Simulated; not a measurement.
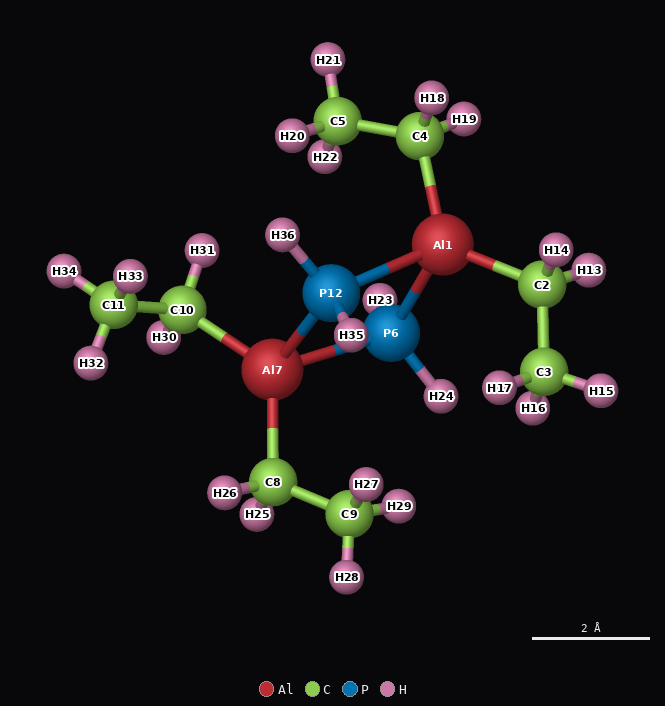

Fig. 1: The structure (ball-and-stick view, seen at a tilt; atoms are numbered from 1 in the order of the input). Sticks mark near contacts.

Single-point calculation, with input and output: C8H24Al2P2

- system: C8H24Al2P2
- method: RKS r2SCANh/aug-cc-pVDZ

The geometry comes from this level: PBE-D4/def2-SVP. Figures and captions count atoms from 1; the log counts them from 0 in places.

**The input**
```yaml
crystal:
  periodic: [false, false, false]
  atoms:
    - {symbol: Al, position_ang: [1.303777, 1.391208, 0.759376]}
    - {symbol: C, position_ang: [3.251417, 1.007330, 0.797429]}
    - {symbol: C, position_ang: [3.693235, -0.298850, 0.119362]}
    - {symbol: C, position_ang: [0.387729, 2.983166, 1.518736]}
    - {symbol: C, position_ang: [-1.138637, 3.026465, 1.344629]}
    - {symbol: P, position_ang: [0.368768, 0.963516, -1.494605]}
    - {symbol: Al, position_ang: [-1.122538, -0.883230, -0.810045]}
    - {symbol: C, position_ang: [-0.576788, -2.586474, -1.672694]}
    - {symbol: C, position_ang: [0.926049, -2.904513, -1.648602]}
    - {symbol: C, position_ang: [-2.982773, -0.207642, -0.621309]}
    - {symbol: C, position_ang: [-3.879256, -1.089857, 0.264403]}
    - {symbol: P, position_ang: [-0.001239, -0.618393, 1.378008]}
    - {symbol: H, position_ang: [3.776124, 1.875379, 0.335956]}
    - {symbol: H, position_ang: [3.572192, 1.012456, 1.864725]}
    - {symbol: H, position_ang: [4.790901, -0.465339, 0.176796]}
    - {symbol: H, position_ang: [3.425227, -0.318177, -0.958936]}
    - {symbol: H, position_ang: [3.212527, -1.189417, 0.578617]}
    - {symbol: H, position_ang: [0.651096, 3.038753, 2.600163]}
    - {symbol: H, position_ang: [0.850793, 3.889008, 1.063888]}
    - {symbol: H, position_ang: [-1.636882, 2.152691, 1.817748]}
    - {symbol: H, position_ang: [-1.599556, 3.934245, 1.791377]}
    - {symbol: H, position_ang: [-1.435250, 3.015139, 0.273414]}
    - {symbol: H, position_ang: [-0.255686, 2.071875, -2.144343]}
    - {symbol: H, position_ang: [1.334718, 0.618631, -2.489435]}
    - {symbol: H, position_ang: [-0.947256, -2.563477, -2.723550]}
    - {symbol: H, position_ang: [-1.150300, -3.407533, -1.183904]}
    - {symbol: H, position_ang: [1.319658, -2.971684, -0.611421]}
    - {symbol: H, position_ang: [1.172411, -3.868281, -2.144978]}
    - {symbol: H, position_ang: [1.524907, -2.121385, -2.161689]}
    - {symbol: H, position_ang: [-3.418755, -0.118546, -1.643245]}
    - {symbol: H, position_ang: [-2.956150, 0.832578, -0.225268]}
    - {symbol: H, position_ang: [-3.965414, -2.124747, -0.132040]}
    - {symbol: H, position_ang: [-3.478966, -1.179270, 1.297925]}
    - {symbol: H, position_ang: [-4.914881, -0.695470, 0.356592]}
    - {symbol: H, position_ang: [0.772017, -1.732702, 1.827043]}
    - {symbol: H, position_ang: [-0.873212, -0.467433, 2.499890]}
basis:
  gaussian: {orbitals: aug-cc-pVDZ}
hamiltonian: {xc: {name: r2SCANh}}
output: {forces: true}
```

Machine: 4 threads of Intel Xeon, 15 GiB of memory available, shared host.

Launch command:
```bash
dft run in.yaml --threads 4 --pin off --events-out ev --progress --plain --max-ram 6963MiB
```

**Log**
```
Functional definition: r2SCANh
  name "r2SCANh"
  cite "Bursch, Neugebauer, Ehlert & Grimme, J. Chem. Phys. 156, 134105 (2022) doi:10.1063/5.0086040"
  cite "Furness, Kaplan, Ning, Perdew & Sun, J. Phys. Chem. Lett. 11, 8208 (2020) doi:10.1021/acs.jpclett.0c02405"
  cite "Furness, Kaplan, Ning, Perdew & Sun, J. Phys. Chem. Lett. 11, 9248 (2020) doi:10.1021/acs.jpclett.0c03077"
  parent r2scan
  parameter a = 0.1
  parameter k0 = 0.174
  parameter k1 = 0.065
  parameter a1 = 4.9479
  exchange = (1 - a)*r2scan_x(k0 = k0, k1 = k1, a1 = a1) + a*exact_x
  correlation = r2scan_c
5018 factors; integrals over basis functions are off by at most 1.0e-3 eV
a decomposition lacks memory, so integrals are fitted
4716 factors; their error is unknown
mean field evaluation 1: about -40413.1794 eV, gradient 1.3e2 eV
mean field evaluation 2: about -40364.3907 eV, gradient 1.7e2 eV
mean field evaluation 4: about -40453.3105 eV, gradient 1.0e1 eV
mean field evaluation 8: about -40453.6345 eV, gradient 3.1e-1 eV
mean field evaluation 16: about -40453.6322 eV, gradient 7.4e-4 eV
mean field -40453.63222008 eV, -1486.6435636310 hartree, gradient 6.8e-5 eV, S^2 0.000000; 0 other end points of the search recorded, 0 dependent functions left out
the calculation of the forces begins
reference -40453.63228275 eV, -1486.6435659343 hartree; 64, 64 occupied and 444, 444 virtual orbitals, 4716 factors
Total energy: -40453.63228275 eV, -1486.6435659343 hartree
Atom 0 at     1.303777     1.391208     0.759376 Å, force     0.003864     0.012551     0.007475 eV/Å
Atom 1 at     3.251417     1.007330     0.797429 Å, force     0.132100     0.235869     0.151503 eV/Å
Atom 2 at     3.693235    -0.298850     0.119362 Å, force     0.108212    -0.279209    -0.144149 eV/Å
Atom 3 at     0.387729     2.983166     1.518736 Å, force     0.226789     0.181339     0.131830 eV/Å
Atom 4 at    -1.138637     3.026465     1.344629 Å, force    -0.322568     0.022585    -0.035210 eV/Å
Atom 5 at     0.368768     0.963516    -1.494605 Å, force     0.053300     0.134025    -0.291945 eV/Å
Atom 6 at    -1.122538    -0.883230    -0.810045 Å, force    -0.027350    -0.046394     0.003094 eV/Å
Atom 7 at    -0.576788    -2.586474    -1.672694 Å, force    -0.258329    -0.133777    -0.111470 eV/Å
Atom 8 at     0.926049    -2.904513    -1.648602 Å, force     0.325613    -0.080398     0.000454 eV/Å
Atom 9 at    -2.982773    -0.207642    -0.621309 Å, force    -0.039088     0.237114    -0.165136 eV/Å
Atom 10 at    -3.879256    -1.089857     0.264403 Å, force    -0.215669    -0.189622     0.186043 eV/Å
Atom 11 at    -0.001239    -0.618393     1.378008 Å, force    -0.014709    -0.168340     0.286212 eV/Å
Atom 12 at     3.776124     1.875379     0.335956 Å, force    -0.123253    -0.307176     0.127857 eV/Å
Atom 13 at     3.572192     1.012456     1.864725 Å, force    -0.059332    -0.037854    -0.347464 eV/Å
Atom 14 at     4.790901    -0.465339     0.176796 Å, force    -0.383381     0.079977    -0.007887 eV/Å
Atom 15 at     3.425227    -0.318177    -0.958936 Å, force     0.085044     0.039909     0.373231 eV/Å
Atom 16 at     3.212527    -1.189417     0.578617 Å, force     0.155351     0.327474    -0.131104 eV/Å
Atom 17 at     0.651096     3.038753     2.600163 Å, force    -0.132117     0.007619    -0.330073 eV/Å
Atom 18 at     0.850793     3.889008     1.063888 Å, force    -0.195745    -0.257805     0.149641 eV/Å
Atom 19 at    -1.636882     2.152691     1.817748 Å, force     0.196784     0.290548    -0.146850 eV/Å
Atom 20 at    -1.599556     3.934245     1.791377 Å, force     0.186166    -0.313892    -0.151701 eV/Å
Atom 21 at    -1.435250     3.015139     0.273414 Å, force     0.131948     0.010290     0.359911 eV/Å
Atom 22 at    -0.255686     2.071875    -2.144343 Å, force     0.080568    -0.146865     0.088010 eV/Å
Atom 23 at     1.334718     0.618631    -2.489435 Å, force    -0.132894     0.050231     0.132377 eV/Å
Atom 24 at    -0.947256    -2.563477    -2.723550 Å, force     0.159023    -0.042549     0.314787 eV/Å
Atom 25 at    -1.150300    -3.407533    -1.183904 Å, force     0.225178     0.219576    -0.165353 eV/Å
Atom 26 at     1.319658    -2.971684    -0.611421 Å, force    -0.169055     0.021489    -0.346708 eV/Å
Atom 27 at     1.172411    -3.868281    -2.144978 Å, force    -0.111132     0.333812     0.170100 eV/Å
Atom 28 at     1.524907    -2.121385    -2.161689 Å, force    -0.235434    -0.256121     0.163741 eV/Å
Atom 29 at    -3.418755    -0.118546    -1.643245 Å, force     0.089604    -0.036278     0.354904 eV/Å
Atom 30 at    -2.956150     0.832578    -0.225268 Å, force    -0.052359    -0.350194    -0.108356 eV/Å
Atom 31 at    -3.965414    -2.124747    -0.132040 Å, force     0.049664     0.383120     0.119396 eV/Å
Atom 32 at    -3.478966    -1.179270     1.297925 Å, force    -0.121298     0.048416    -0.378314 eV/Å
Atom 33 at    -4.914881    -0.695470     0.356592 Å, force     0.367058    -0.119483    -0.047870 eV/Å
Atom 34 at     0.772017    -1.732702     1.827043 Å, force    -0.104989     0.150129    -0.058765 eV/Å
Atom 35 at    -0.873212    -0.467433     2.499890 Å, force     0.122438    -0.020114    -0.152211 eV/Å
Dipole moment:     0.041427     0.034573    -0.012898 e Å
```

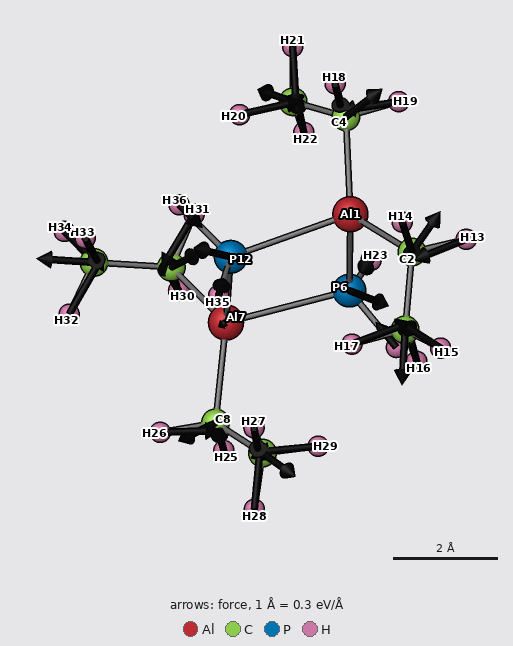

Fig. 2: Forces on the atoms as black arrows (ball-and-stick view, seen at a tilt; atoms are numbered from 1 in the order of the input); the smallest are left out. The largest act on H32, H33 (0.40 eV/Å); H21 (0.40 eV/Å); H15, H27, H28, H34 (0.39 eV/Å); H16, H17, H22, H29 (0.39 eV/Å), among others. The geometry is not a stationary point of this energy.

**Summary**

| quantity | value |
| --- | --- |
| outcome | converged |
| total energy | −40453.6323 eV |
| SCF solution under orbital rotations | stable |
| largest force (length of the vector) | 0.404 eV/Å |
| dipole moment | 0.27 D |
| wall time | 63 s (CPU time 4.1 min) |
| peak memory | 3.9 GiB |
